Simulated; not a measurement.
# Si₂ (triplet): wave-function methods side by side at distance Si1–Si2 = 5.074 Å, cc-pVDZ, part 2 of 2

Gaussian basis; cc-pVDZ, core rule «outside noble gas», up to 10 orbitals frozen. Earlier steps stand in the parts before.

## (8) CCSDT(Q) on UHF

Input file in.yaml:

```yaml
crystal:
  periodic: [false, false, false]
  atoms:
    - {symbol: Si, position_ang: [0.000000, 0.000000, 0.000000]}
    - {symbol: Si, position_ang: [0.000000, 0.000000, 5.074000]}
basis:
  gaussian: {orbitals: cc-pVDZ}
magnetization: {spin_polarized: true, initial_magnetization: 2}
correlation: {method: ccsdt_q, electrons: outside_noble_gas}
```

Launch:

```bash
$ dft run in.yaml --threads 1 --pin off --events-out ev --progress --plain --max-ram 2393MiB
```

The program printed, shortened:

```text
Functional definition: HF
  name "HF"
  cite "Fock, Z. Phys. 61, 126 (1930) doi:10.1007/BF01340294"
  parent pbe
[...]
630 factors; integrals over basis functions are off by at most 1.0e-7 eV
[...]
mean field -15719.69374194 eV, -577.6880898253 hartree, gradient 1.5e-6 eV, S^2 3.042091; 51 other end points of the search recorded, 0 dependent functions left out
determinant -15719.69374194 eV, -577.6880898253 hartree, with singles and doubles -15723.15972842 eV, -577.8154624790 hartree
determinant -15719.68897636 eV, -577.6879146932 hartree, with singles and doubles -15723.15457191 eV, -577.8152729807 hartree
determinant -15719.68886363 eV, -577.6879105504 hartree, with singles and doubles -15723.15300839 eV, -577.8152155226 hartree
determinant -15719.68824712 eV, -577.6878878942 hartree, with singles and doubles -15723.15359263 eV, -577.8152369930 hartree
[...]
determinant -15719.64668720 eV, -577.6863605953 hartree, with singles and doubles -15723.13713948 eV, -577.8146323509 hartree
determinant -15717.02557563 eV, -577.5900365217 hartree, with singles and doubles -15722.65126445 eV, -577.7967767727 hartree
determinant -15717.01884690 eV, -577.5897892454 hartree, with singles and doubles -15722.64532690 eV, -577.7965585720 hartree
10 core orbitals not correlated: weight in the atoms' cores, before any rotation towards them, 1.000 or more for the frozen orbitals, at most 0.000 for the correlated occupied ones
reference -15719.69374194 eV, -577.6880898253 hartree; 5, 3 occupied and 21, 23 virtual orbitals, 630 factors
second order -2.30174779 eV of doubles, -0.00000000 eV of singles
cycle   1  -2.99679886 eV  change   -7.0e-1 eV  update   8.5e-2
[...]
cycle  71  -3.88642883 eV  change   -3.2e-8 eV  update   8.7e-7
perturbative correction -0.03291788 eV, -0.0012097097 hartree
WARN: these amplitudes may be one of several solutions (largest doubles amplitude 0.77, level shift 0.00 eV)
Total energy: -15723.61308865 eV, -577.8321231602 hartree
```

Run time: 33 s. Hardware: 1 thread of Arm Neoverse V1, shared host.

From the report: ⟨S²⟩ of the determinant 3.042 (pure triplet: 2.00); correlation -3.9193 eV; T1 0.013; largest double amplitude 0.77. The determinant is far from a pure spin state, so its energy mixes those of several spin states (harmless only where they are near-degenerate, as at dissociation). The report flags that the cluster equations may have other roots.

## (9) CASSCF and MRCISD+Q, 4 electrons in 4 orbitals

Input file in.yaml:

```yaml
crystal:
  periodic: [false, false, false]
  atoms:
    - {symbol: Si, position_ang: [0.000000, 0.000000, 0.000000]}
    - {symbol: Si, position_ang: [0.000000, 0.000000, 5.074000]}
basis:
  gaussian: {orbitals: cc-pVDZ}
magnetization: {spin_polarized: false, initial_magnetization: 2}
correlation: {method: fic_mrcisd_q, electrons: outside_noble_gas, active_space: {window: {electrons: 4, orbitals: 4}}}
```

The command is unchanged.

The program printed, shortened:

```text
Functional definition: HF
  name "HF"
  cite "Fock, Z. Phys. 61, 126 (1930) doi:10.1007/BF01340294"
  parent pbe
[...]
373 factors; integrals over basis functions are off by at most 9.5e-5 eV
[...]
mean field -15718.28159548 eV, -577.6361944001 hartree, gradient 1.4e-6 eV, S^2 2.000000; 25 other end points of the search recorded, 0 dependent functions left out
reference -15716.81626557 eV, -577.5823445189 hartree; 15, 13 occupied and 21, 23 virtual orbitals, 373 factors
state -15719.84106362 eV, -577.6935037969 hartree
contracted CI cycle   1: correlation 0.00000000 eV, 0.0000000000 hartree, residual 1.05e1 eV
contracted CI cycle   2: correlation -3.35980235 eV, -0.1234704588 hartree, residual 1.44e0 eV
contracted CI cycle   3: correlation -3.44184909 eV, -0.1264856209 hartree, residual 3.77e-1 eV
contracted CI cycle   4: correlation -3.44712618 eV, -0.1266795505 hartree, residual 6.63e-2 eV
contracted CI cycle   5: correlation -3.44726221 eV, -0.1266845494 hartree, residual 1.89e-2 eV
contracted CI cycle   6: correlation -3.44727411 eV, -0.1266849868 hartree, residual 5.31e-3 eV
contracted CI cycle   7: correlation -3.44727594 eV, -0.1266850543 hartree, residual 4.35e-3 eV
contracted CI cycle   8: correlation -3.44727731 eV, -0.1266851047 hartree, residual 3.14e-3 eV
contracted CI cycle   9: correlation -3.44727768 eV, -0.1266851179 hartree, residual 9.69e-4 eV
state -15719.84106362 eV, -577.6935037969 hartree; corrected -15723.69838573 eV, -577.8352577699 hartree
Total energy: -15723.69838573 eV, -577.8352577699 hartree
```

Run time: 11 s. Hardware: 1 thread of Arm Neoverse V1, shared host.

From the report: 10 determinants; active occupations 1.02, 1.00, 1.00, 0.98.

## (10) CASSCF and NEVPT2, 4 electrons in 4 orbitals

Edit in.yaml of step 9 so:

```diff
@@ -8,2 +8,2 @@
 magnetization: {spin_polarized: false, initial_magnetization: 2}
-correlation: {method: fic_mrcisd_q, electrons: outside_noble_gas, active_space: {window: {electrons: 4, orbitals: 4}}}
+correlation: {method: sc_nevpt2, electrons: outside_noble_gas, active_space: {window: {electrons: 4, orbitals: 4}}}
```

Launched as before.

The program printed, shortened:

```text
Functional definition: HF
  name "HF"
  cite "Fock, Z. Phys. 61, 126 (1930) doi:10.1007/BF01340294"
  parent pbe
[...]
373 factors; integrals over basis functions are off by at most 9.5e-5 eV
[...]
mean field -15718.28159548 eV, -577.6361944001 hartree, gradient 1.4e-6 eV, S^2 2.000000; 25 other end points of the search recorded, 0 dependent functions left out
reference -15716.81626557 eV, -577.5823445189 hartree; 15, 13 occupied and 21, 23 virtual orbitals, 373 factors
state -15719.84106362 eV, -577.6935037969 hartree
state -15719.84106362 eV, -577.6935037969 hartree; corrected -15722.54498369 eV, -577.7928710268 hartree
Total energy: -15722.54498369 eV, -577.7928710268 hartree
```

Run time: 11 s. Hardware: 1 thread of Arm Neoverse V1, shared host.

From the report: 10 determinants; active occupations 1.02, 1.00, 1.00, 0.98.

## (11) CASSCF and MRCISD+Q, 8 electrons in 8 orbitals

Input file in.yaml:

```yaml
crystal:
  periodic: [false, false, false]
  atoms:
    - {symbol: Si, position_ang: [0.000000, 0.000000, 0.000000]}
    - {symbol: Si, position_ang: [0.000000, 0.000000, 5.074000]}
basis:
  gaussian: {orbitals: cc-pVDZ}
magnetization: {spin_polarized: false, initial_magnetization: 2}
correlation: {method: fic_mrcisd_q, electrons: outside_noble_gas, active_space: {window: {electrons: 8, orbitals: 8}, shells: [{species: Si, l: s, shell: 3}, {species: Si, l: p, shell: 3}]}}
```

Same command.

The program printed, shortened:

```text
Functional definition: HF
  name "HF"
  cite "Fock, Z. Phys. 61, 126 (1930) doi:10.1007/BF01340294"
  parent pbe
[...]
630 factors; integrals over basis functions are off by at most 1.0e-7 eV
[...]
mean field -15718.28159861 eV, -577.6361945149 hartree, gradient 6.1e-7 eV, S^2 2.000000; 25 other end points of the search recorded, 0 dependent functions left out
reference -15718.28159861 eV, -577.6361945149 hartree; 15, 13 occupied and 21, 23 virtual orbitals, 630 factors
state -15720.56985857 eV, -577.7202865176 hartree
contracted CI cycle   1: correlation 0.00000000 eV, 0.0000000000 hartree, residual 9.44e0 eV
contracted CI cycle   2: correlation -2.71457421 eV, -0.0997587621 hartree, residual 1.78e0 eV
contracted CI cycle   3: correlation -2.79824755 eV, -0.1028337009 hartree, residual 2.44e-1 eV
contracted CI cycle   4: correlation -2.80016318 eV, -0.1029040988 hartree, residual 6.44e-2 eV
contracted CI cycle   5: correlation -2.80028364 eV, -0.1029085255 hartree, residual 1.64e-2 eV
contracted CI cycle   6: correlation -2.80029142 eV, -0.1029088116 hartree, residual 3.95e-3 eV
contracted CI cycle   7: correlation -2.80029189 eV, -0.1029088289 hartree, residual 9.77e-4 eV
contracted CI cycle   8: correlation -2.80029192 eV, -0.1029088300 hartree, residual 2.48e-4 eV
state -15720.56985857 eV, -577.7202865176 hartree; corrected -15723.62929464 eV, -577.8327187191 hartree
Total energy: -15723.62929464 eV, -577.8327187191 hartree
Checks for a lower state left out: starts, orbital_swaps
```

Run time: 7.5 s. Hardware: 1 thread of Arm Neoverse V1, shared host.

From the report: 1,216 determinants; active occupations 1.96, 1.96, 1.02, 1.00, 1.00, 0.98, 0.04, 0.04.

## (12) CASSCF and NEVPT2, 8 electrons in 8 orbitals

Input file in.yaml:

```yaml
crystal:
  periodic: [false, false, false]
  atoms:
    - {symbol: Si, position_ang: [0.000000, 0.000000, 0.000000]}
    - {symbol: Si, position_ang: [0.000000, 0.000000, 5.074000]}
basis:
  gaussian: {orbitals: cc-pVDZ}
magnetization: {spin_polarized: false, initial_magnetization: 2}
correlation: {method: sc_nevpt2, electrons: outside_noble_gas, active_space: {window: {electrons: 8, orbitals: 8}, shells: [{species: Si, l: s, shell: 3}, {species: Si, l: p, shell: 3}]}}
```

The command is unchanged.

The program printed, shortened:

```text
Functional definition: HF
  name "HF"
  cite "Fock, Z. Phys. 61, 126 (1930) doi:10.1007/BF01340294"
  parent pbe
[...]
630 factors; integrals over basis functions are off by at most 1.0e-7 eV
[...]
mean field -15718.28159861 eV, -577.6361945149 hartree, gradient 6.1e-7 eV, S^2 2.000000; 25 other end points of the search recorded, 0 dependent functions left out
reference -15718.28159861 eV, -577.6361945149 hartree; 15, 13 occupied and 21, 23 virtual orbitals, 630 factors
state -15720.56985857 eV, -577.7202865176 hartree
state -15720.56985857 eV, -577.7202865176 hartree; corrected -15722.72341079 eV, -577.7994281017 hartree
Total energy: -15722.72341079 eV, -577.7994281017 hartree
Checks for a lower state left out: starts, orbital_swaps
```

Wall time 7 s (1 thread of Arm Neoverse V1, shared host).

From the report: 1,216 determinants; active occupations 1.96, 1.96, 1.02, 1.00, 1.00, 0.98, 0.04, 0.04.

## (13) Natural occupations

Natural occupations of the CASSCF valence state about the gap (report; correlated orbitals 1 to 8): 1.960, 1.960, 1.016, 1.000, 0.997, 0.984, 0.043, 0.040. The count of effectively unpaired electrons, Σ n²(2 − n)², is 4.02; a single determinant of this spin has 2.

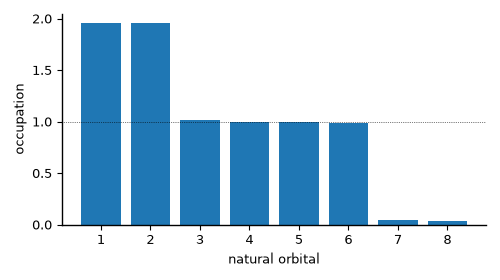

Natural occupations of the CASSCF valence state.

## (14) All levels against the top one

No level here is safe as a reference; UCCSDT(Q) serves as a yardstick only. Rows without a time come out of other runs: HF, MP2 and CCSD of CCSD(T), CCSDT of CCSDT(Q), CASSCF and MRCISD of the multireference runs. The times of RCCSD(T), UCCSD(T) include forces.

Differences are taken before rounding.

```csv
method,energy from the lowest RHF (meV),from UCCSDT(Q) (meV),time
UHF,-1412.1,+3919.4,
RMP2,-2797.8,+2533.7,
UMP2,-3713.9,+1617.6,
CISD,-3693.4,+1638.1,3.1 s
RCCSD,-4941.2,+390.3,
UCCSD,-4896.2,+435.3,
RCCSD(T),-5827.1,-495.6,14 s
UCCSD(T),-5032.7,+298.8,19 s
BCCD(T),-5048.6,+282.9,14 s
UCCSDT,-5298.6,+32.9,
UCCSDT(Q),-5331.5,0,33 s
CASSCF pair,-1559.5,+3772.0,
NEVPT2 pair,-4263.4,+1068.1,11 s
MRCISD pair,-5006.7,+324.7,
MRCISD+Q pair,-5416.8,-85.3,11 s
CASSCF valence,-2288.3,+3043.2,
NEVPT2 valence,-4441.8,+889.7,7 s
MRCISD valence,-5088.6,+242.9,
MRCISD+Q valence,-5347.7,-16.2,7.5 s
```

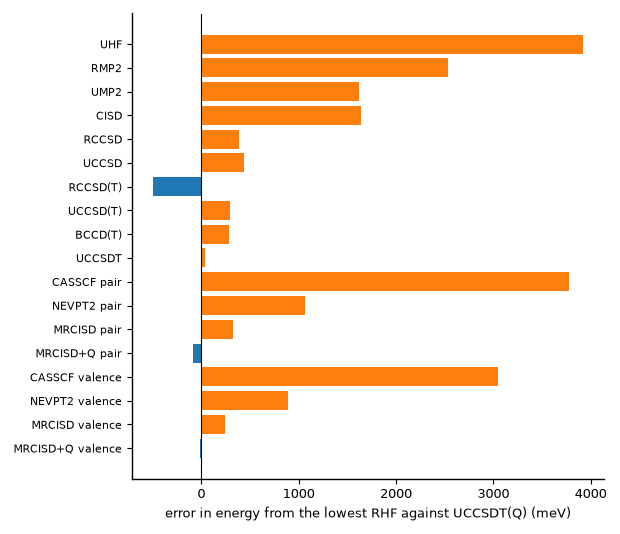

Error of each method against UCCSDT(Q).

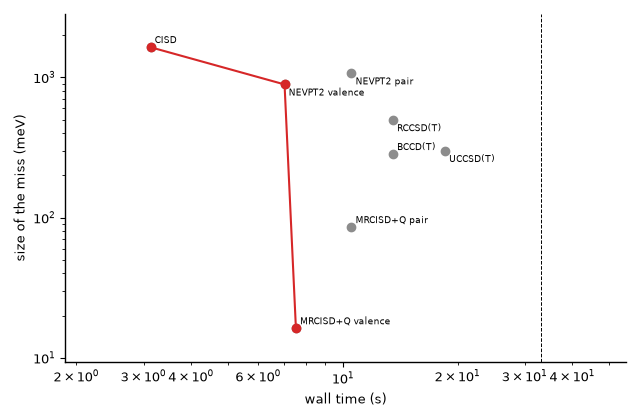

Miss against cost. Red marks the levels that no quicker level drawn beats (of those quicker than the yardstick), and the dashed line is the time of UCCSDT(Q). Times are from a shared host.

Not comparable, so not listed: CCSDT(Q) on ROHF (they don't share determinant, frozen orbitals or solution with the rows shown, or repeat one).

Left out of the table: RHF (another determinant or state than the rows shown).

The program flags RCCSD(T), UCCSD(T), BCCD(T), UCCSDT(Q) as in doubt (see the logs), so the zero of the table is itself unsure.

## (15) Summary of results

What follows sums up all 2 parts.

| quantity | value |
| --- | --- |
| UCCSDT(Q) below the RHF energy | -5.3315 eV |
| RMP2 from UCCSDT(Q) | +2533.7 meV |
| UMP2 from UCCSDT(Q) | +1617.6 meV |
| RCCSD from UCCSDT(Q) | +390.3 meV |
| RCCSD(T) from UCCSDT(Q) | -495.6 meV |
| UCCSD(T) from UCCSDT(Q) | +298.8 meV |
| NEVPT2 pair from UCCSDT(Q) | +1068.1 meV |
| MRCISD+Q pair from UCCSDT(Q) | -85.3 meV |
| NEVPT2 valence from UCCSDT(Q) | +889.7 meV |
| T1 diagnostic | 0.352 |
| effectively unpaired electrons | 4.02 |

In words: RCCSD(T) lands -495.6 meV from the yardstick (9.3 % of the correlation energy). CCSD(T) misses by -495.6 meV on the restricted determinant and by +298.8 meV on the unrestricted one; the two need not hold the same state or core. With 4.0 effectively unpaired electrons against 2 the state is strongly multireference. Coupled cluster took another determinant than the lowest Hartree-Fock one. Warnings: spin contamination; coupled cluster took another determinant than the lowest; large T1 diagnostic.
